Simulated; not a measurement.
# The hydrogen on a lattice site H_O in SrO (Fm-3m) at charge 0, part 2 of 2

One charge state (0) of a hydrogen on a lattice site in SrO (Fm-3m), run in a cell of 54 host atoms with 1 O taken out and 1 H put in.

Plane-wave PAW DFT, r2SCAN; relaxation and single points of a defect supercell.

So far: Set-up; Relaxing the atoms, r2SCAN.

### 2. Relaxing the atoms, r2SCAN (continued)

Level of this step: plane-wave PAW DFT, r2SCAN; relaxation of all atoms of a defect supercell; PAW set soft_1.

The steps of the relaxation:

```csv
step,energy less that of the first step (eV),largest force component (eV/Å)
1,0.0000,1.3108
2,-0.5223,0.8248
3,-0.7603,0.1368
4,-0.7676,0.0450
5,-0.7703,0.0353
6,-0.7707,0.0468
7,-0.7708,0.0380
8,-0.7719,0.0040
9,-0.7719,0.0041
10,-0.7719,0.0024
11,-0.7719,0.0016
12,-0.7719,0.0014
```

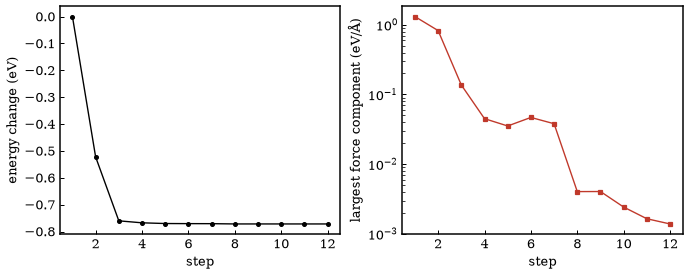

Energy and largest force along the relaxation.

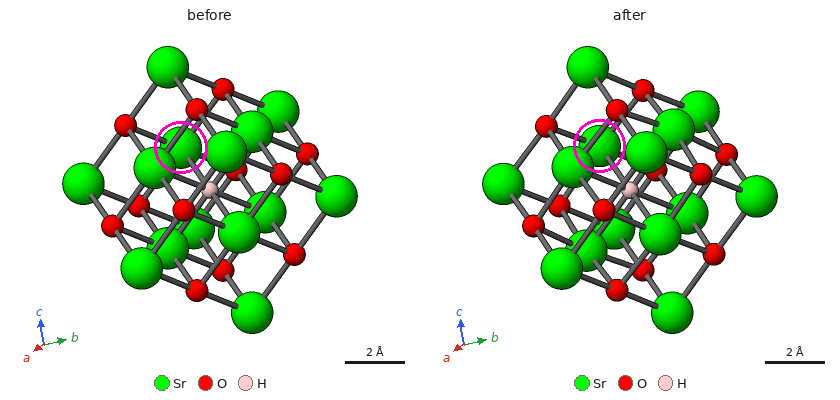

Before and after: the atoms that start within 5 Å of the centre. Sr27, which moves most, is ringed if it is among them.

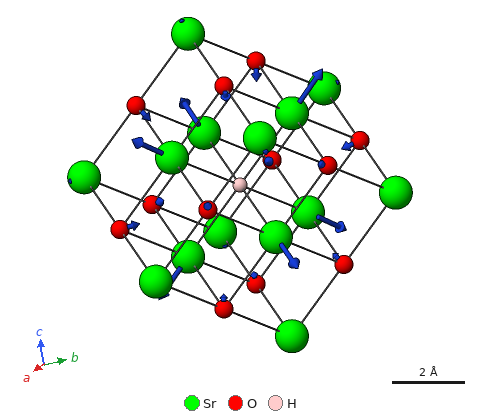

Displacements in the relaxation from the typed sites near the centre, exaggerated, the mean shift taken out; the longest in the cell stands for 0.11 Å.

The atoms that moved most (Å, from the sites as typed, ahead of the random displacement, the mean shift of all atoms taken out):

```csv
atom,dx,dy,dz,length
Sr27,0.002,0.002,-0.107,0.107
Sr49,0.001,0.001,0.101,0.101
Sr33,0.101,0.004,0.001,0.101
Sr45,0.004,0.101,0.001,0.101
Sr31,-0.005,-0.097,-0.002,0.098
Sr43,-0.097,-0.006,-0.002,0.098
O48,-0.004,-0.021,0.025,0.033
O36,-0.021,-0.004,0.025,0.033
```

The largest force component ends at 0.0014 eV/Å, within the tolerance of 0.02 eV/Å. The energy fell by 0.77 eV, counted from the randomly displaced start.

Neighbours of H52 at the end:

```csv
atom,distance (Å)
Sr43,2.676
Sr31,2.676
Sr49,2.677
Sr45,2.682
Sr33,2.683
Sr27,2.692
O22,3.617
O10,3.617
O54,3.620
O48,3.620
O36,3.621
O34,3.625
O46,3.625
O38,3.625
O14,3.625
O40,3.628
```

### 3. Single point

The relaxed structure is kept and the sampling changed to a 2×2×2 shifted mesh. This run also reports how far each state near the gap is spread, and the spin density at the nuclei.

The sampling is now a 2×2×2 shifted mesh.

q0_M1.point/input.yaml

```yaml
crystal:
  checkpoint: "../q0_M1.relax.run"
  host: checkpoint
basis:
  ecutwfc: 500
  xc_grid: 2
hamiltonian:
  xc: r2scan
  pseudopotentials: { kind: paw, paw: { folder: soft_1 } }
kpoints:
  mp_grid: { grid: [2, 2, 2], shift: [0.5, 0.5, 0.5] }
magnetization:
  spin_polarized: true
  initial_magnetization: 1
  spin_locking: { lock_magnetization: hard }
scf:
  occupations: { method: fermi_dirac, width: 0.01 }
  max_iter: 60
output:
  forces: true
  eigenvalues: true
  charged_corrections:
    epsilon: 3.86
    static_epsilon: 21.43
    defect_position: [0.666667, 0.666667, 0.333333]
  eigenstates: { localisation: true }
  populations: true
  efg: {}
checkpoint:
  read: "../q0_M1.relax.run"
  write: "../q0_M1.point.run"
  compress: false
  write_wavefunctions: false
  write_every: 100000
```

The run is started by

```sh
$ dft run input.yaml --threads 4 --pin off --max-ram 15073MiB --backend cpu --events-out ev --progress --plain --runs-dir out
```

Numbers of over 12 decimals in the logs are rounded to 6 here.

The log of the run:

```text
[...]
crystal.checkpoint: the structure is that of <dir>, a `relax` run, at its step 12: its result, under r2scan at a charge of 0 e; 54 atoms read, 0 with a starting moment; crystal.structure_sha256 for this input is
Sr: output.efg is read without spin–orbit coupling, which moves field gradients at and beside such atoms by some per cent and up to a factor of two; PAW files take it under magnetization.noncollinear and magnetization.spin_orbit
[...]
Crystal: 54 atoms, lattice volume = 927.516 Å³
Basis set: ecut = 500 eV, 23505 PW (Γ), exchange–correlation on 160×160×160 points (8 copies of the dense FFT grid, shifted against one another)
Bands: 268, of which v1, the nominal top of the filled ones, is band 214 counted from 1 (213 counted from 0)
Symmetry: 1 space group operations
[...]
k-points: 4 of 8 (time reversal used)
[...]
Stability of the state it starts from, as read at its close in the collinear treatment: not read, because the mixer in use, unlike msr1, does not test its closes by its own steps (another_mixer); its run was given moments
Starting moments: Σ|m| = 1 μB on 54 of 54 sites; this step starts from the density that it was given
[...]
SCF iter  10: F=-110874.794902 eV  HF=-110874.794902 eV  |F-HF|=3.99e-9  |Δ(HF+E_count)|=   5.35e-8  Δρ=8.94e-7 (↑8.94e-7 ↓8.94e-7)  dr2=1.46e-8  dr2_τ=4.01e-10  dr2_m=1.68e-11  M=1.000 μB ∫|m|=1.147 μB  ethr=1.08e-11  ⟨swp⟩=4.0  Hψ=6262  notcnv=0
SCF 1 converged in 10 iterations: F = -110874.794902 eV  dr2 = 1.46e-8
[...]
this state was not tested for a lower state beside it, because the mixer in use, unlike msr1, does not test its closes by its own steps (another_mixer; see scf.mixing.algorithm and scf.lower_state_search)
SCF converged after 10 iterations
Magnetization: 1.0000 μB (214.0000 up, 213.0000 down)
Absolute magnetization: 1.1414 μB (∫|ρ↑−ρ↓|, with the PAW one-centre terms)
[...]
Per-site moments (μB) at R_I (Å): [(0.00972459, 1.060109), (-0.00171715, 1.022278), (0.00980314, 1.063942), [... 51 left out ...]
Free energy (F): -110874.794902 eV
[...]
Internal energy: -110874.791630 eV  (E = F + TS)
E sigma→0 (E₀):  -110874.793266 eV
Entropy (-TS):   -0.003272 eV (-0.061 meV/atom)
Fermi energy:    11.581621 (↑ 11.683478, ↓ 9.438450) eV
[...]
--- Forces (eV/Å), atoms counted from 1 ---
  atom   1  Sr     0.00510741     0.00389119     0.02668886
  atom   2  O      0.02777475     0.02741910    -0.02645859
  [... 7 atoms left out ...]
  atom  10  O     -0.01059352     0.01268045    -0.01984644
  [... 16 atoms left out ...]
  atom  27  Sr    -0.01822838    -0.01712568     0.05800010
  [... 3 atoms left out ...]
  atom  31  Sr     0.05474002    -0.03290784     0.00943572
  [... 1 atom left out ...]
  atom  33  Sr    -0.00704599    -0.01652398    -0.01216291
  [... 9 atoms left out ...]
  atom  43  Sr    -0.03366939     0.05695224     0.00878743
  [... 1 atom left out ...]
  atom  45  Sr    -0.01808990    -0.00215165    -0.01333710
  [... 2 atoms left out ...]
  atom  48  O      0.03245284    -0.00094346    -0.02734392
  atom  49  Sr    -0.02070918    -0.02232643     0.01559360
  [... 2 atoms left out ...]
  atom  52  H     -0.00235806    -0.00246600     0.00377002
  [... 1 atom left out ...]
  atom  54  O      0.01531145     0.01659706    -0.01653895
  max |Σ_I F_I| component: 2.80e-3 eV/Å
--- PAW observables at the nuclei: V_zz in 10²¹ V/m², potentials from the cell's mean, atoms counted from 1 ---
  [... 18 lines on atoms farther from the defect left out ...]
  atom  10  O  V_zz =    +0.452476   η = 0.3057   by run symmetry: allowed
            electrostatic potential = -625.856486 V   contact ρ = 2155.802537 e/Å³   contact ρ_s (e/Å³): all electrons -0.008631, valence -0.013436
  [... 32 lines on atoms farther from the defect left out ...]
  atom  27  Sr V_zz =    +5.799471   η = 0.0170   by run symmetry: allowed
[...]
atom  31  Sr V_zz =    +5.712866   η = 0.0188   by run symmetry: allowed
[...]
atom  33  Sr V_zz =    +5.848831   η = 0.0152   by run symmetry: allowed
[...]
atom  43  Sr V_zz =    +5.701173   η = 0.0182   by run symmetry: allowed
[...]
atom  45  Sr V_zz =    +5.848351   η = 0.0170   by run symmetry: allowed
[...]
atom  48  O  V_zz =    +0.392728   η = 0.1370   by run symmetry: allowed
[...]
atom  49  Sr V_zz =    +5.534147   η = 0.0080   by run symmetry: allowed
[...]
atom  52  H  V_zz =    -0.004728   η = 0.2283   by run symmetry: allowed
[...]
atom  54  O  V_zz =    +0.368973   η = 0.1971   by run symmetry: allowed
[...]
--- Band table (eV; the first three rows and the last of 8) ---
[...]
[... further k-points left out ...]
--- Löwdin populations: 54 sites ---
  site symbol       q [e]    m [muB]
     0     Sr      8.3310     0.0010
     1      O      7.3725    -0.0026
  [... 7 atoms left out ...]
     9      O      7.3732    -0.0019
  [... 16 atoms left out ...]
    26     Sr      8.3404     0.0018
  [... 3 atoms left out ...]
    30     Sr      8.3414     0.0018
  [... 1 atom left out ...]
    32     Sr      8.3404     0.0017
  [... 9 atoms left out ...]
    42     Sr      8.3415     0.0018
  [... 1 atom left out ...]
    44     Sr      8.3405     0.0017
  [... 2 atoms left out ...]
    47      O      7.3733    -0.0019
    48     Sr      8.3422     0.0019
  [... 2 atoms left out ...]
    51      H      1.6617    -0.0008
  [... 1 atom left out ...]
    53      O      7.3731    -0.0022
  spilling = 0.020207 (of n_electrons = 427.000000)
```

Wall time 5.1 min (4 threads of Arm Neoverse V2, shared host); peak memory 6.4 GiB; 19 min of CPU time.

Under r2SCAN at a 2×2×2 shifted mesh the largest force component on this structure is 0.09 eV/Å.

States next to the filling edge at the first k-point, on the run's own zero (eigenstates.tsv). The participation number counts the atoms that a state is spread over, of 54; bands count from 0.

```csv
spin,band,energy (eV),occupation,participation,largest share on,share
down,207,7.297,1.00,20.6,O28,0.09
down,208,7.304,1.00,21.4,O28,0.09
down,209,7.309,1.00,20.1,O6,0.09
down,210,7.319,1.00,17.6,O18,0.09
down,211,7.389,1.00,20.3,O28,0.08
down,212,7.390,1.00,19.4,O28,0.09
down,213,11.723,0.00,48.3,Sr49,0.03
down,214,11.744,0.00,48.8,Sr5,0.03
down,215,11.744,0.00,49.3,Sr13,0.03
down,216,12.206,0.00,47.7,Sr35,0.03
down,217,12.214,0.00,45.1,H52,0.05
up,208,7.305,1.00,21.4,O28,0.09
up,209,7.309,1.00,20.1,O6,0.09
up,210,7.320,1.00,17.7,O18,0.09
up,211,7.390,1.00,20.3,O28,0.08
up,212,7.391,1.00,19.5,O28,0.09
up,213,11.672,0.75,48.1,Sr49,0.03
up,214,11.703,0.13,48.8,Sr5,0.03
up,215,11.703,0.12,49.3,Sr13,0.03
up,216,12.159,0.00,47.0,H52,0.03
up,217,12.172,0.00,45.9,H52,0.04
up,218,12.175,0.00,48.7,Sr37,0.03
```

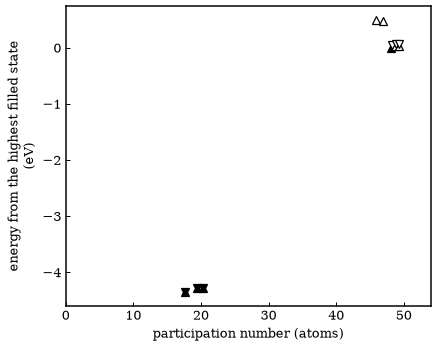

States next to the filling edge at the first k-point: energy against spread. Filled marks are occupied, open marks empty; triangles up and down are the spins.

Valence electrons by atom (Löwdin), nearest atoms first, with the excess over far atoms of the same element, which can also hold differences between inequivalent host sites (the log counts sites from 0):

```csv
atom,distance from the centre (Å),electrons,excess
H52,0.01,1.662,-
Sr43,2.68,8.341,0.011
Sr45,2.68,8.340,0.010
Sr31,2.68,8.341,0.011
Sr49,2.68,8.342,0.011
Sr33,2.68,8.340,0.010
Sr27,2.69,8.340,0.010
O48,3.61,7.373,0.000
```

The atoms' spheres hold 0.23 of the 1 μB, none over 0.02 μB.

Contact couplings A = (2/3) μ0 ge μB gN μN ρs / (2S h), for each element's most abundant magnetic isotope:

```csv
atom,isotope,distance from the centre (Å),contact spin density (e/Å³),A (MHz)
H52,1H,0.01,-0.00420,-2.8
Sr5,87Sr,7.73,-0.0784,2.3
Sr37,87Sr,5.77,-0.0765,2.2
Sr13,87Sr,5.76,-0.0764,2.2
Sr1,87Sr,5.76,-0.0732,2.1
Sr41,87Sr,5.76,-0.0723,2.1
Sr17,87Sr,5.77,-0.0722,2.1
Sr47,87Sr,5.76,-0.0723,2.1
Sr11,87Sr,5.76,-0.0721,2.1
Sr23,87Sr,5.76,-0.0721,2.1
```

From the caveats of place-levels on the r2SCAN run of this state at a 2×2×2 shifted mesh, each cut to its opening words:

- charge 0 (1 μB): a band-filling correction moves a carrier to the host's band edge, which changes its energy by -0.127 eV
- charge 0 (1 μB): its alignment with the host at atomic sites is doubtful: the cell is too small to show whether the defect's potential has decayed: take a larger one
- charge 0 (1 μB): its moments are held at its close (magnetization.spin_locking), by a field of 0.096 eV a Bohr magneton, and its energy and levels are of the state that this [...]
- charge 0 (1 μB): flagged: stability check not made

### 4. What came out

```
charge                                                                 : 0
total moment                                                           : 1.00 μB, locked in the input
energy gained in the first finished relaxation of this state as set up : 0.77 eV, from the randomly displaced start
largest displacement from the ideal sites                              : 0.11 Å
neighbours of H52                                                      : Sr 2.68, Sr 2.68, Sr 2.68, Sr 2.68, Sr 2.68, Sr 2.69 Å
move of H52 off its site                                               : 0.00 Å
states at the filling edge                                             : filled in part
```

**Reading.** At charge 0 the cell relaxes by 0.77 eV from its start (a figure that depends in part on that start) in its first finished relaxation; after the last one (r2SCAN) atoms stand up to 0.11 Å from the ideal sites. place-levels (r2SCAN) holds charge 0 at 1 μB, and puts (+1/0) at 3.83 eV (with band filling) and (0/−1) at 3.86 eV (with band filling) above the valence top, with a gap of 3.80 eV. The energy fell by 0.772 eV from the randomly displaced start; against the sites as typed, Sr27 ends farthest off, by 0.11 Å, once the mean shift is taken out. Under r2SCAN at a 2×2×2 shifted mesh, some levels at the filling edge are filled in part, under a smearing of 0.01 eV. Under r2SCAN at a 2×2×2 shifted mesh, the place-levels run that reads this state adds a band-filling term of -0.13 eV, which it does where it finds carriers beyond a band edge of the host. Under r2SCAN the spin or a carrier reads as spread out; as far as it is, those hyperfine couplings shrink as the cell grows and aren't those of a centre alone. Limits: r2SCAN makes the gap too small and tends to spread out bound carriers.

[Logs are printed without paths, hosts, clocks, repeated set-up lines and the standing remarks that a program may print on its own settings, such as how far it seeks lower states.]

[Hosts, paths, dates, database ids (printed as entryN), source tags and the programs' standing remarks are cut or masked in the printed files.]

[A defect's name tells the site on which it was built; relaxed atoms can leave that site.]

[For some hosts the program warned that the k-mesh of the response run may be too coarse for force constants and the static dielectric constant; such warnings are not shown here.]
